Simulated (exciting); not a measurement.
# The P K absorption edge of BP, electron and core hole interacting

BP in the hexagonal space group P6₃mc, with a = 3.188 Å and c = 5.290 Å. The absorbing P atom has four B at 1.96 to 1.98 Å as nearest neighbours. The P K edge comes from the Bethe–Salpeter equation on LDA bands in exciting, an all-electron program, with 18 empty bands on 5 × 5 × 3 k-points and a Lorentzian half width of 0.45 eV. The curves differ in how much of the interaction between the excited electron and the core hole they keep.

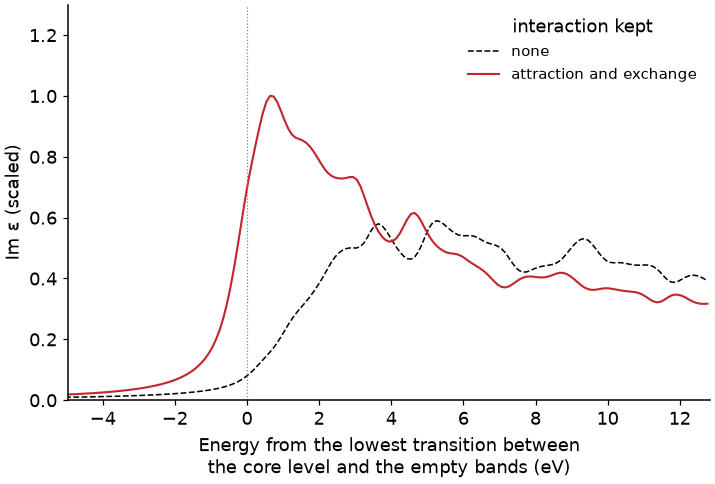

In the range drawn the curve without any interaction is highest at 3.6 and 5.3 eV, the one with the full interaction at 0.7 eV. Of the absorption drawn, the part below 3 eV rises from 18 to 42 %: the attraction between the electron and the hole moves weight down. The first bright line lies 0.4 eV below the plot's zero, too little on such a mesh to tell whether the core hole binds the electron. On 75 k-points such energies aren't converged. With 75 k-points the small features at higher energy aren't all real. BP normally takes another structure (F4̄3m).

Unless a measurement is named, the values are calculated.

Wall times in the study that this comes from, which may hold more runs than are used here (exciting, LDA, LAPW, BP, 4 atoms, k-mesh 5×5×3), on shared hosts:

| run | empty bands | hardware | runs | wall time |
| --- | --- | --- | --- | --- |
| SCF | – | 2 MPI ranks of Arm Neoverse V1 | 2 | 40 to 45 s each |
| core-level BSE | 18 | 2 MPI ranks of Arm Neoverse V1 | 1 | 16 min |
| independent-particle core spectrum, from stored matrix elements | 18 | 2 threads of Arm Neoverse V1 | 1 | 1.5 s |

Each time is that of one step. Some steps read the files of earlier runs, which need not all be listed here.
